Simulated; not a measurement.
# Pulling apart: apex to apex contact, between Pt (111) faces with pyramids, part 3 of 7

When does the contact break, and what does it conduct before?

The experiment to be reproduced. Histograms of clean platinum break junctions at 4.2 K peak at 1.4 to 1.8 G0 for contacts of one atom (Smit et al., Nature (2002), arXiv:cond-mat/0208407).

DFT PBE, plane waves, PAW; relaxation of a junction, electrodes held but for their tips (the session's first sound run).

So far, conductance of the junction (G₀): step 3 (the open system, displacement 0 Å) 1.52.

### Step 5. Transmission between the leads, displacement 0.3 Å

This step: DFT PBE, plane waves, PAW; transmission of a junction between electrodes.

The transmission is computed for this geometry in the same way.

Contents of input.yaml:

```yaml
crystal:
  lattice:
    - [8.4216417639, 0.0, 0.0]
    - [4.210820882, 7.2933557091, 0.0]
    - [0.0, 0.0, 23.1343263677]
  atoms:
    - { symbol: Pt, position: [0.722222222, 0.722222222, -2.0e-10] }
    - { symbol: Pt, position: [0.722222222, 0.055555556, -2.0e-10] }
    - { symbol: Pt, position: [0.722222222, 0.388888889, -2.0e-10] }
    - { symbol: Pt, position: [0.055555556, 0.722222222, -2.0e-10] }
    - { symbol: Pt, position: [0.0555555557, 0.0555555557, -2.0e-10] }
    - { symbol: Pt, position: [0.0555555557, 0.3888888887, -2.0e-10] }
    - { symbol: Pt, position: [0.388888889, 0.722222222, -2.0e-10] }
    - { symbol: Pt, position: [0.3888888887, 0.0555555557, -2.0e-10] }
    - { symbol: Pt, position: [0.388888889, 0.388888889, -2.0e-10] }
    - { symbol: Pt, position: [0.8333333333, 0.8333333333, 0.0990770393] }
    - { symbol: Pt, position: [0.833333333, 0.166666667, 0.0990770393] }
    - { symbol: Pt, position: [0.833333333, 0.5, 0.0990770393] }
    - { symbol: Pt, position: [0.166666667, 0.833333333, 0.0990770393] }
    - { symbol: Pt, position: [0.1666666667, 0.1666666667, 0.0990770393] }
    - { symbol: Pt, position: [0.166666667, 0.5, 0.0990770393] }
    - { symbol: Pt, position: [0.5, 0.833333333, 0.0990770393] }
    - { symbol: Pt, position: [0.5, 0.166666667, 0.0990770393] }
    - { symbol: Pt, position: [0.5, 0.5, 0.0990770393] }
    - { symbol: Pt, position: [0.9444444443, 0.9444444443, 0.1981540788] }
    - { symbol: Pt, position: [0.944444444, 0.277777778, 0.1981540788] }
    - { symbol: Pt, position: [0.9444444443, 0.6111111113, 0.1981540788] }
    - { symbol: Pt, position: [0.277777778, 0.944444444, 0.1981540788] }
    - { symbol: Pt, position: [0.277777778, 0.277777778, 0.1981540788] }
    - { symbol: Pt, position: [0.277777778, 0.611111111, 0.1981540788] }
    - { symbol: Pt, position: [0.6111111113, 0.9444444443, 0.1981540788] }
    - { symbol: Pt, position: [0.611111111, 0.277777778, 0.1981540788] }
    - { symbol: Pt, position: [0.611111111, 0.611111111, 0.1981540788] }
    - { symbol: Pt, position: [0.3936175863, 0.3936175863, 0.2937219612] }
    - { symbol: Pt, position: [0.7127648274, 0.3936175863, 0.2937219612] }
    - { symbol: Pt, position: [0.3936175863, 0.7127648274, 0.2937219612] }
    - { symbol: Pt, position: [0.5, 0.5, 0.389667144] }
    - { symbol: Pt, position: [0.5, 0.5, 0.5112558166] }
    - { symbol: Pt, position: [0.6063824137, 0.6063824137, 0.6072009994] }
    - { symbol: Pt, position: [0.2872351726, 0.6063824137, 0.6072009994] }
    - { symbol: Pt, position: [0.6063824137, 0.2872351726, 0.6072009994] }
    - { symbol: Pt, position: [0.388888889, 0.388888889, 0.7027688818] }
    - { symbol: Pt, position: [0.388888889, 0.722222222, 0.7027688818] }
    - { symbol: Pt, position: [0.3888888887, 0.0555555557, 0.7027688818] }
    - { symbol: Pt, position: [0.722222222, 0.388888889, 0.7027688818] }
    - { symbol: Pt, position: [0.722222222, 0.722222222, 0.7027688818] }
    - { symbol: Pt, position: [0.722222222, 0.055555556, 0.7027688818] }
    - { symbol: Pt, position: [0.0555555557, 0.3888888887, 0.7027688818] }
    - { symbol: Pt, position: [0.055555556, 0.722222222, 0.7027688818] }
    - { symbol: Pt, position: [0.0555555557, 0.0555555557, 0.7027688818] }
    - { symbol: Pt, position: [0.5, 0.5, 0.8018459213] }
    - { symbol: Pt, position: [0.5, 0.833333333, 0.8018459213] }
    - { symbol: Pt, position: [0.5, 0.166666667, 0.8018459213] }
    - { symbol: Pt, position: [0.833333333, 0.5, 0.8018459213] }
    - { symbol: Pt, position: [0.8333333333, 0.8333333333, 0.8018459213] }
    - { symbol: Pt, position: [0.833333333, 0.166666667, 0.8018459213] }
    - { symbol: Pt, position: [0.166666667, 0.5, 0.8018459213] }
    - { symbol: Pt, position: [0.166666667, 0.833333333, 0.8018459213] }
    - { symbol: Pt, position: [0.1666666667, 0.1666666667, 0.8018459213] }
    - { symbol: Pt, position: [0.611111111, 0.611111111, 0.9009229608] }
    - { symbol: Pt, position: [0.6111111113, 0.9444444443, 0.9009229608] }
    - { symbol: Pt, position: [0.611111111, 0.277777778, 0.9009229608] }
    - { symbol: Pt, position: [0.9444444443, 0.6111111113, 0.9009229608] }
    - { symbol: Pt, position: [0.9444444443, 0.9444444443, 0.9009229608] }
    - { symbol: Pt, position: [0.944444444, 0.277777778, 0.9009229608] }
    - { symbol: Pt, position: [0.277777778, 0.611111111, 0.9009229608] }
    - { symbol: Pt, position: [0.277777778, 0.944444444, 0.9009229608] }
    - { symbol: Pt, position: [0.277777778, 0.277777778, 0.9009229608] }
kpoints:
  mp_grid: { grid: [4, 4, 1] }
scf:
  occupations: { method: fermi_dirac, width: 0.1 }
hamiltonian:
  xc: pbe
output:
  transmission:
    leads: [[53, 0]]
    e_range: [-0.42, 0.42]
    de: 0.035
    kmesh: [4, 4]
  write_potential: true
  write_density: true
  volumetric_format: npy
```

Run with:

```bash
dft run input.yaml --threads 16 --pin off --max-ram 61440MiB --backend cuda --events-out ev --progress --plain --runs-dir out --max-vram 78GiB
```

Numbers of over 12 decimals in the logs are rounded to 6 here.

What it wrote:

```text
[...]
Crystal: 62 atoms, lattice volume = 1420.957 Å³
Basis set: ecut = 420 eV, 27755 PW (Γ)
Bands: 670, of which v1, the nominal top of the filled ones, is band 558 counted from 1 (557 counted from 0)
Symmetry: 12 space group operations
[...]
k-points: 4 of 16
[...]
SCF iter   1: F=—  HF=-776411.546311 eV  |F-HF|=—  |Δ(HF+E_count)|=         —  Δρ=2.29e-2  dr2=1.59e2  ethr=1.77e-3  ⟨swp⟩=6.2  Hψ=9244  notcnv=0  defer=178
[...]
SCF iter   6: F=—  HF=-776410.348012 eV  |F-HF|=—  |Δ(HF+E_count)|=   1.28e-2  Δρ=1.24e-4  dr2=5.00e-4  ethr=7.60e-7  ⟨swp⟩=2.0  Hψ=2536  notcnv=0  defer=242
[...]
SCF iter   9: F=—  HF=-776410.341537 eV  |F-HF|=—  |Δ(HF+E_count)|=   2.91e-6  Δρ=9.57e-6  dr2=3.12e-6  ethr=2.12e-9  ⟨swp⟩=2.2  Hψ=3805  notcnv=0  defer=236
[...]
SCF iter  11: F=-776410.341537 eV  HF=-776410.341537 eV  |F-HF|=3.52e-8  |Δ(HF+E_count)|=   8.30e-8  Δρ=1.53e-6  dr2=5.29e-8  ethr=8.96e-12  ⟨swp⟩=11.0  Hψ=11128  notcnv=0
SCF 1 converged in 11 iterations: F = -776410.341537 eV  dr2 = 5.29e-8
[...]
transmission: 23 of 164 steps passed
transmission: 36 of 164 steps passed
[...]
transmission: 164 of 164 steps passed
[...]
SCF converged after 11 iterations
[...]
--- Transmission ---
  basis      : 547 plane waves across, 41 finite elements along
  points     : 4, standing for a mesh of 4 x 4
  on the GPU : 4 of these points
[...]
filled         : 26.8 meV over the level at which it is neutral
    channels       : 1.606250e1 a spin
[...]
junction   : crystal 0 to crystal 0, -0.45 to 20.39 Å
    transmission   : 1.752465e0 a spin
[...]
resistance     : 3.7620e-3 Ω µm² beyond half of each lead's own
```

Run time: 97 s. Hardware: 1 × NVIDIA GB200 with 16 threads of Arm Neoverse V2, shared host; peak memory 6.2 GiB.

Numbers from this step:

- energy at zero smearing: -776408.4750 eV
- transmission at the energy nearest the Fermi level, one spin: 1.752
- step of the lead's Hamiltonian: 64.9 meV
- conductance of the junction: 1.847 G₀
- conductance of the bulk lead, a 3×3 cell, mean over the mesh: 14.74 G₀

Table of transmission, one spin by energy, zero at the Fermi level:

```
energy (eV)  transmission, one spin
     -0.420                    1.46
     -0.385                    1.66
     -0.315                    2.23
     -0.280                    2.41
     -0.210                    2.54
     -0.175                    2.65
     -0.140                    2.57
     -0.070                    2.09
     -0.035                    1.84
      0.000                    1.75
      0.035                    1.72
      0.070                    2.05
      0.105                    2.40
      0.140                    2.21
      0.175                    1.70
      0.210                    1.53
      0.280                    1.32
      0.315                    1.26
      0.385                    1.20
      0.420                    1.18
```

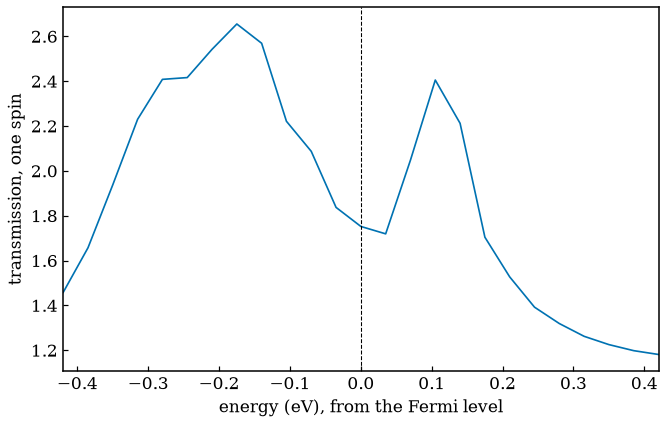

Transmission, one spin, plotted against energy.

The conductance is 1.85 G₀. The conductance is 1.2 times that of the last run that gave one. The lead's Hamiltonian steps by 64.9 meV, which the program calls too much for a lead. The largest term of the program's error estimate is 75 %, from the steps of its leads' Hamiltonians or their offsets.

### Step 6. Relaxation of the scattering region, displacement 0.6 Å

This step: DFT PBE, plane waves, PAW; relaxation of a junction, electrodes held but for their tips.

The electrodes are moved to a displacement of 0.6 Å, starting from the last relaxed geometry, with the added length put in thirds behind each tip atom and into one gap between the tips; the free atoms then relax.

The cell differs from the one that the last finished run ended in (c 23.134 → 23.434 Å).

Contents of input.yaml:

```yaml
crystal:
  lattice:
    - [8.4216417639, 0.0, 0.0]
    - [4.210820882, 7.2933557091, 0.0]
    - [0.0, 0.0, 23.4343263677]
  atoms:
    - { symbol: Pt, position: [0.722222222, 0.722222222, 0.0] }
    - { symbol: Pt, position: [0.722222222, 0.055555556, 0.0] }
    - { symbol: Pt, position: [0.722222222, 0.388888889, 0.0] }
    - { symbol: Pt, position: [0.055555556, 0.722222222, 0.0] }
    - { symbol: Pt, position: [0.055555556, 0.055555556, 0.0] }
    - { symbol: Pt, position: [0.055555556, 0.388888889, 0.0] }
    - { symbol: Pt, position: [0.388888889, 0.722222222, 0.0] }
    - { symbol: Pt, position: [0.388888889, 0.055555556, 0.0] }
    - { symbol: Pt, position: [0.388888889, 0.388888889, 0.0] }
    - { symbol: Pt, position: [0.833333333, 0.833333333, 0.097808681] }
    - { symbol: Pt, position: [0.833333333, 0.166666667, 0.097808681] }
    - { symbol: Pt, position: [0.833333333, 0.5, 0.097808681] }
    - { symbol: Pt, position: [0.166666667, 0.833333333, 0.097808681] }
    - { symbol: Pt, position: [0.166666667, 0.166666667, 0.097808681] }
    - { symbol: Pt, position: [0.166666667, 0.5, 0.097808681] }
    - { symbol: Pt, position: [0.5, 0.833333333, 0.097808681] }
    - { symbol: Pt, position: [0.5, 0.166666667, 0.097808681] }
    - { symbol: Pt, position: [0.5, 0.5, 0.097808681] }
    - { symbol: Pt, position: [0.944444444, 0.944444444, 0.195617363] }
    - { symbol: Pt, position: [0.944444444, 0.277777778, 0.195617363] }
    - { symbol: Pt, position: [0.944444444, 0.611111111, 0.195617363] }
    - { symbol: Pt, position: [0.277777778, 0.944444444, 0.195617363] }
    - { symbol: Pt, position: [0.277777778, 0.277777778, 0.195617363] }
    - { symbol: Pt, position: [0.277777778, 0.611111111, 0.195617363] }
    - { symbol: Pt, position: [0.611111111, 0.944444444, 0.195617363] }
    - { symbol: Pt, position: [0.611111111, 0.277777778, 0.195617363] }
    - { symbol: Pt, position: [0.611111111, 0.611111111, 0.195617363] }
    - { symbol: Pt, position: [0.393617586, 0.393617586, 0.289961811] }
    - { symbol: Pt, position: [0.712764827, 0.393617586, 0.289961811] }
    - { symbol: Pt, position: [0.393617586, 0.712764827, 0.289961811] }
    - { symbol: Pt, position: [0.5, 0.5, 0.388945974] }
    - { symbol: Pt, position: [0.5, 0.5, 0.513245345] }
    - { symbol: Pt, position: [0.606382414, 0.606382414, 0.612229507] }
    - { symbol: Pt, position: [0.287235173, 0.606382414, 0.612229507] }
    - { symbol: Pt, position: [0.606382414, 0.287235173, 0.612229507] }
    - { symbol: Pt, position: [0.388888889, 0.388888889, 0.706573955] }
    - { symbol: Pt, position: [0.388888889, 0.722222222, 0.706573955] }
    - { symbol: Pt, position: [0.388888889, 0.055555556, 0.706573955] }
    - { symbol: Pt, position: [0.722222222, 0.388888889, 0.706573955] }
    - { symbol: Pt, position: [0.722222222, 0.722222222, 0.706573955] }
    - { symbol: Pt, position: [0.722222222, 0.055555556, 0.706573955] }
    - { symbol: Pt, position: [0.055555556, 0.388888889, 0.706573955] }
    - { symbol: Pt, position: [0.055555556, 0.722222222, 0.706573955] }
    - { symbol: Pt, position: [0.055555556, 0.055555556, 0.706573955] }
    - { symbol: Pt, position: [0.5, 0.5, 0.804382637] }
    - { symbol: Pt, position: [0.5, 0.833333333, 0.804382637] }
    - { symbol: Pt, position: [0.5, 0.166666667, 0.804382637] }
    - { symbol: Pt, position: [0.833333333, 0.5, 0.804382637] }
    - { symbol: Pt, position: [0.833333333, 0.833333333, 0.804382637] }
    - { symbol: Pt, position: [0.833333333, 0.166666667, 0.804382637] }
    - { symbol: Pt, position: [0.166666667, 0.5, 0.804382637] }
    - { symbol: Pt, position: [0.166666667, 0.833333333, 0.804382637] }
    - { symbol: Pt, position: [0.166666667, 0.166666667, 0.804382637] }
    - { symbol: Pt, position: [0.611111111, 0.611111111, 0.902191319] }
    - { symbol: Pt, position: [0.611111111, 0.944444444, 0.902191319] }
    - { symbol: Pt, position: [0.611111111, 0.277777778, 0.902191319] }
    - { symbol: Pt, position: [0.944444444, 0.611111111, 0.902191319] }
    - { symbol: Pt, position: [0.944444444, 0.944444444, 0.902191319] }
    - { symbol: Pt, position: [0.944444444, 0.277777778, 0.902191319] }
    - { symbol: Pt, position: [0.277777778, 0.611111111, 0.902191319] }
    - { symbol: Pt, position: [0.277777778, 0.944444444, 0.902191319] }
    - { symbol: Pt, position: [0.277777778, 0.277777778, 0.902191319] }
kpoints:
  mp_grid: { grid: [2, 2, 1] }
scf:
  occupations: { method: fermi_dirac, width: 0.1 }
hamiltonian:
  xc: pbe
relax:
  constraints:
    - { sites: [0, 1, 2, 3, 4, 5, 6, 7, 8, 9, 10, 11, 12, 13, 14, 15, 16, 17, 18, 19, 20, 21, 22, 23, 24, 25, 26, 35, 36, 37, 38, 39, 40, 41, 42, 43, 44, 45, 46, 47, 48, 49, 50, 51, 52, 53, 54, 55, 56, 57, 58, 59, 60, 61] }
  f_tol: 0.05
  max_steps: 45
```

What it wrote:

```text
[...]
Crystal: 62 atoms, lattice volume = 1439.384 Å³
Basis set: ecut = 420 eV, 28081 PW (Γ), exchange–correlation on 120×120×320 points (8 copies of the dense FFT grid, shifted against one another)
Bands: 670, of which v1, the nominal top of the filled ones, is band 558 counted from 1 (557 counted from 0)
Symmetry: 12 space group operations
[...]
k-points: 2 of 4
[...]
- { symbol: Pt, position: [0.388888889, 0.722222, -3.387096997365193e-10] }
    - { symbol: Pt, position: [0.388889, 0.055556, -3.387096997365193e-10] }
    - { symbol: Pt, position: [0.388889, 0.388889, -3.387096997365193e-10] }
    - { symbol: Pt, position: [0.833333, 0.833333, 0.097809] }
    - { symbol: Pt, position: [0.833333, 0.166666667, 0.097809] }
[...]
- { symbol: Pt, position: [0.944444, 0.277778, 0.902191] }
    - { symbol: Pt, position: [0.277778, 0.611111111, 0.902191] }
    - { symbol: Pt, position: [0.277778, 0.944444, 0.902191] }
    - { symbol: Pt, position: [0.277778, 0.277778, 0.902191] }
[key lines of the parts left out:]
SCF converged after 5 iterations
```

Wall time 4.6 s (1 × NVIDIA GB200 with 16 threads); peak memory 1.5 GiB; 11 s of CPU time.

Step by step:

| step | energy less that of the first step (eV) | largest force component (eV/Å) |
| --- | --- | --- |
| 1 | 0.0000 | 0.7334 |
| 2 | -0.1342 | 0.4952 |
| 3 | -0.2249 | 0.4982 |
| 4 | -0.2602 | 0.2087 |
| 5 | -0.2705 | 0.0146 |
| 6 | -0.2705 | 0.0148 |

Forces are held to the 12 operations that the run works with; a distortion that breaks them can't arise in this run.

The atoms that moved most (Å):

```
atom      dx      dy      dz  length
Pt31   0.000   0.000  -0.313   0.313
Pt32   0.000   0.000   0.313   0.313
Pt35   0.000  -0.045   0.062   0.077
Pt34  -0.039   0.022   0.062   0.077
Pt33   0.039   0.022   0.062   0.077
Pt29   0.039  -0.022  -0.062   0.077
Pt30   0.000   0.045  -0.062   0.077
Pt28  -0.039  -0.022  -0.062   0.077
```

The largest force component on a free atom ends at 0.015 eV/Å, under the limit of 0.05. The apex atoms end 3.54 Å apart.

(Continued in part 4 of 7.)

[Logs are printed without paths, hosts, clocks, repeated set-up lines and the standing remarks that a program may print on its own settings, such as how far it seeks lower states.]

[Hosts, paths, dates, database ids (printed as entryN), source tags and the programs' standing remarks are cut or masked in the printed files.]
